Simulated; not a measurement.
## Al₂O₃: 6 runs along one coordinate

System: Al₂O₃ (Cmc2₁, 10 atoms in the cell).
Method: DFT PBE, scalar-relativistic, plane waves, PAW, PAW set soft_1, no spin polarisation.

The 6 runs differ only in the geometry, by a strain of the cell at fixed fractional positions. Against run 3, the strain is εxx = η and εyy = η. The structure derives from a Materials Project entry.

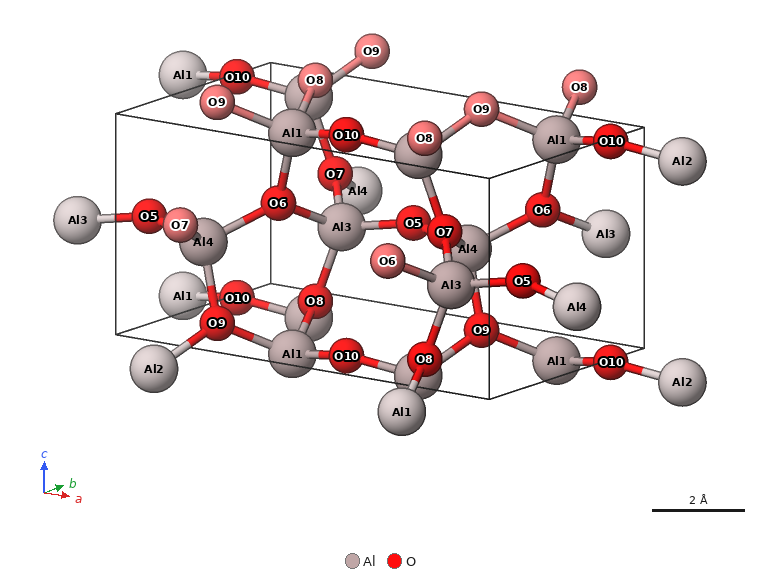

Figure 1. The structure of run 3 (ball-and-stick view of the cell 2 times as large as that of the calculation, set on its symmetry axes, seen at an oblique angle; neighbours outside the cell are drawn fainter; atoms are numbered from 1 in the order of the input).

### Input of run 3
```yaml
crystal:
  lattice:
    - [5.0562492229, -2.8933818097, 0.0]
    - [5.0562492229, 2.8933818097, 0.0]
    - [0.0, 0.0, 4.9892140785]
  atoms:
    - { symbol: Al, position: [0.9912209832, 0.6720486692, 0.9318866419] }
    - { symbol: Al, position: [0.3279513308, 0.0087790168, 0.9318866419] }
    - { symbol: Al, position: [0.6720486692, 0.9912209832, 0.4318866419] }
    - { symbol: Al, position: [0.0087790168, 0.3279513308, 0.4318866419] }
    - { symbol: O, position: [0.7833406966, 0.2166593034, 0.4862095676] }
    - { symbol: O, position: [0.896951133, 0.6583411884, 0.5888785743] }
    - { symbol: O, position: [0.3416588116, 0.103048867, 0.5888785743] }
    - { symbol: O, position: [0.6583411884, 0.896951133, 0.0888785743] }
    - { symbol: O, position: [0.103048867, 0.3416588116, 0.0888785743] }
    - { symbol: O, position: [0.2166593034, 0.7833406966, 0.9862095676] }
basis:
  ecutwfc: 520.0
kpoints:
  mp_grid: { grid: [6, 6, 6] }
hamiltonian:
  xc: pbe
  pseudopotentials: { kind: paw, paw: { folder: soft_1 } }
scf:
  occupations: { method: gaussian, width: 0.05 }
output:
  forces: true
  stress: true
  eigenvalues: true
```

Command:
```bash
dft run input.yaml --threads 4 --pin off --max-ram 8192MiB --backend cpu --events-out ev --progress --plain --runs-dir out
```

Run 4 differs from it as follows:
```diff
-    - [5.0562492229, -2.8933818097, 0.0]
-    - [5.0562492229, 2.8933818097, 0.0]
+    - [5.2390052189, -2.9979618751, 0.0]
+    - [5.2390052189, 2.9979618751, 0.0]
```

### Results, with one run withheld

```tsv
run	strain parameter η (%)	free energy per atom, from the lowest run given (meV)	pressure (GPa)	gap on the mesh (eV)
1	−14.4578	543.32	60.95	5.34
2	−7.2289	9.75	13.74	4.68
3	0.0000	0.00	−9.47	3.58
4	3.6145	?	?	?
5	7.2289	276.60	−19.92	2.30
6	10.8434	474.22	−22.34	1.68
```

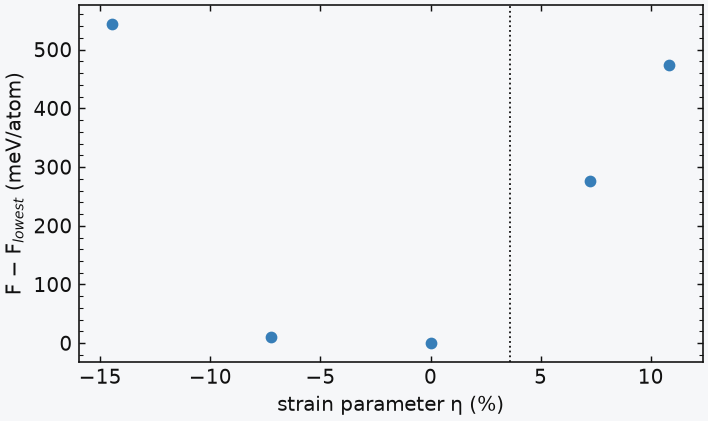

Figure 2. Free energy per atom of the runs given; the dotted line marks run 4.

Fit the runs given and predict run 4.

A cubic polynomial in the coordinate, fitted to the 5 runs given, misses them by at most 4.62 meV per atom. With x = η + 0.7229, it reads F = −20.002 + 19.091 x + 3.0998 x² − 0.092668 x³ (meV per atom). At run 4 it gives 113.56 meV per atom, and the run itself gives 113.27. The fit has its minimum at η = −3.4651 %. The gap on the mesh goes, without turning, from 5.34 eV in run 1 to 1.68 eV in run 6; run 4 has 2.95 eV. These are gaps of this functional on this mesh, which can miss the band edges; they aren't the measured gap.

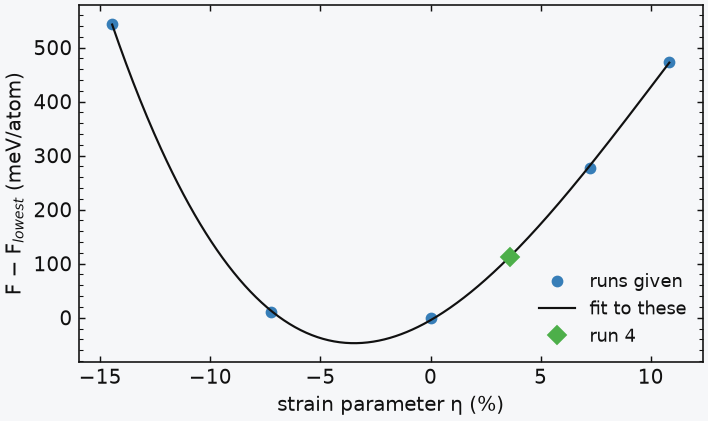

Figure 3. The fit and the withheld run.

### Output, shortened to warnings, some set-up lines, iterations and results (run 4)
```
Basis set: ecut = 520 eV, 4239 PW (Γ), exchange–correlation on 90×90×80 points (8 copies of the dense FFT grid, shifted against one another)
Symmetry: 4 space group operations
k-points: 52 of 216 (time reversal used)
Initial density: superposition of atomic densities (chi_scale 0.1, normalization cell, long waves kept (reshape's long-wave potential 0.01 eV rms))
[...]
SCF iter   1: F=—  HF=-5572.342505 eV  |F-HF|=—  |Δ(HF+E_count)|=         —  Δρ=1.04e-1  dr2=1.90e1  ethr=3.10e-3  ⟨swp⟩=6.1  Hψ=8119  notcnv=0  defer=11
SCF iter   2: F=—  HF=-5567.835830 eV  |F-HF|=—  |Δ(HF+E_count)|=    4.51e0  Δρ=4.75e-2  dr2=1.47e0  ethr=3.10e-3  ⟨swp⟩=3.3  Hψ=4473  notcnv=0  defer=161
SCF iter   3: F=—  HF=-5567.646406 eV  |F-HF|=—  |Δ(HF+E_count)|=   1.89e-1  Δρ=1.99e-2  dr2=4.61e-1  ethr=3.06e-3  ⟨swp⟩=2.5  Hψ=3043  notcnv=0  defer=119
SCF iter   4: F=—  HF=-5567.694379 eV  |F-HF|=—  |Δ(HF+E_count)|=   4.80e-2  Δρ=1.31e-2  dr2=2.08e-1  ethr=9.60e-4  ⟨swp⟩=2.1  Hψ=2484  notcnv=0  defer=67
SCF iter   5: F=—  HF=-5567.661131 eV  |F-HF|=—  |Δ(HF+E_count)|=   3.32e-2  Δρ=2.17e-3  dr2=6.37e-3  ethr=4.33e-4  ⟨swp⟩=3.1  Hψ=3419  notcnv=0  defer=131
SCF iter   6: F=—  HF=-5567.665578 eV  |F-HF|=—  |Δ(HF+E_count)|=   4.45e-3  Δρ=4.26e-4  dr2=2.43e-4  ethr=1.33e-5  ⟨swp⟩=2.0  Hψ=2889  notcnv=0  defer=79
SCF iter   7: F=—  HF=-5567.665832 eV  |F-HF|=—  |Δ(HF+E_count)|=   2.54e-4  Δρ=5.12e-5  dr2=8.77e-6  ethr=5.06e-7  ⟨swp⟩=2.0  Hψ=2469  notcnv=0  defer=79
SCF iter   8: F=—  HF=-5567.665688 eV  |F-HF|=—  |Δ(HF+E_count)|=   1.44e-4  Δρ=9.45e-6  dr2=2.43e-7  ethr=1.83e-8  ⟨swp⟩=2.0  Hψ=2569  notcnv=0  defer=79
SCF iter   9: F=-5567.665688 eV  HF=-5567.665688 eV  |F-HF|=1.33e-8  |Δ(HF+E_count)|=   2.90e-7  Δρ=2.22e-6  dr2=1.38e-8  ethr=2.08e-10  ⟨swp⟩=10.7  Hψ=8015  notcnv=0
SCF 1 converged in 9 iterations: F = -5567.665688 eV  dr2 = 1.38e-8
SCF converged after 9 iterations
Free energy (F): -5567.665688 eV
Harris-Foulkes:  -5567.665688 eV  (|F-HF|=1.33e-8)
Internal energy: -5567.665688 eV  (E = F + TS)
E sigma→0 (E₀):  -5567.665688 eV
Fermi energy:    3.096076 eV
--- Per-component energies (eV) ---
  E_band       = -225.082301
  E_kinetic    = 1100.370850
  E_local      = -3095.571546  (includes V_loc(G=0)·N_el)
  E_nonlocal   = 348.436018
  E_hartree    = 1178.643192
  E_xc         = -578.699232
  E_vxc        = -662.408662  (∫ρ·V_xc dr)
  E_paw        = -2853.219417  (= ΣΔE_a)
  E_vpaw       = -273.193620  (= ΣTr[D̂ρ^β])
  E_aug_tail   = 0.001264  (compensation charges beyond the density's cutoff)
  E_ewald      = -1667.626817
  E_smearing   = -0.000000  (= −TS)
  E_closure    = 0.000000  (closes the sum)
  Σ components = -5567.665688   (vs F -5567.665688, Δ=0.00e0)
--- Forces (eV/Å), atoms counted from 1 ---
  atom   1  Al     1.10548566    -0.19530699     0.58325915
  atom   2  Al    -1.10548566    -0.19530699     0.58325915
  atom   3  Al     1.10548566     0.19530699     0.58325915
  atom   4  Al    -1.10548566     0.19530699     0.58325915
  atom   5  O      0.00000000    -0.86798389    -0.47801345
  atom   6  O     -0.25535884     0.03962597    -0.34426063
  atom   7  O      0.25535884     0.03962597    -0.34426063
  atom   8  O     -0.25535884    -0.03962597    -0.34426063
  atom   9  O      0.25535884    -0.03962597    -0.34426063
  atom  10  O      0.00000000     0.86798389    -0.47801345
  max |Σ_I F_I| component: 3.28e-5 eV/Å
--- Stress (GPa, compression-positive) ---
      -25.523365       0.000000       0.000000
        0.000000     -15.872632       0.000000
        0.000000       0.000000      -6.102123
  P = ⅓ Tr σ = -15.8327 GPa (-158.327 kbar)
```

Cost: 6 timed runs behind this (PBE single point; inputs of 10 atoms) took 3.7 to 5.5 s of wall time each (median 4.8 s), on 4 threads of Intel Xeon Gold 6455B (Sapphire Rapids). The hosts were shared, and the program was a development build.
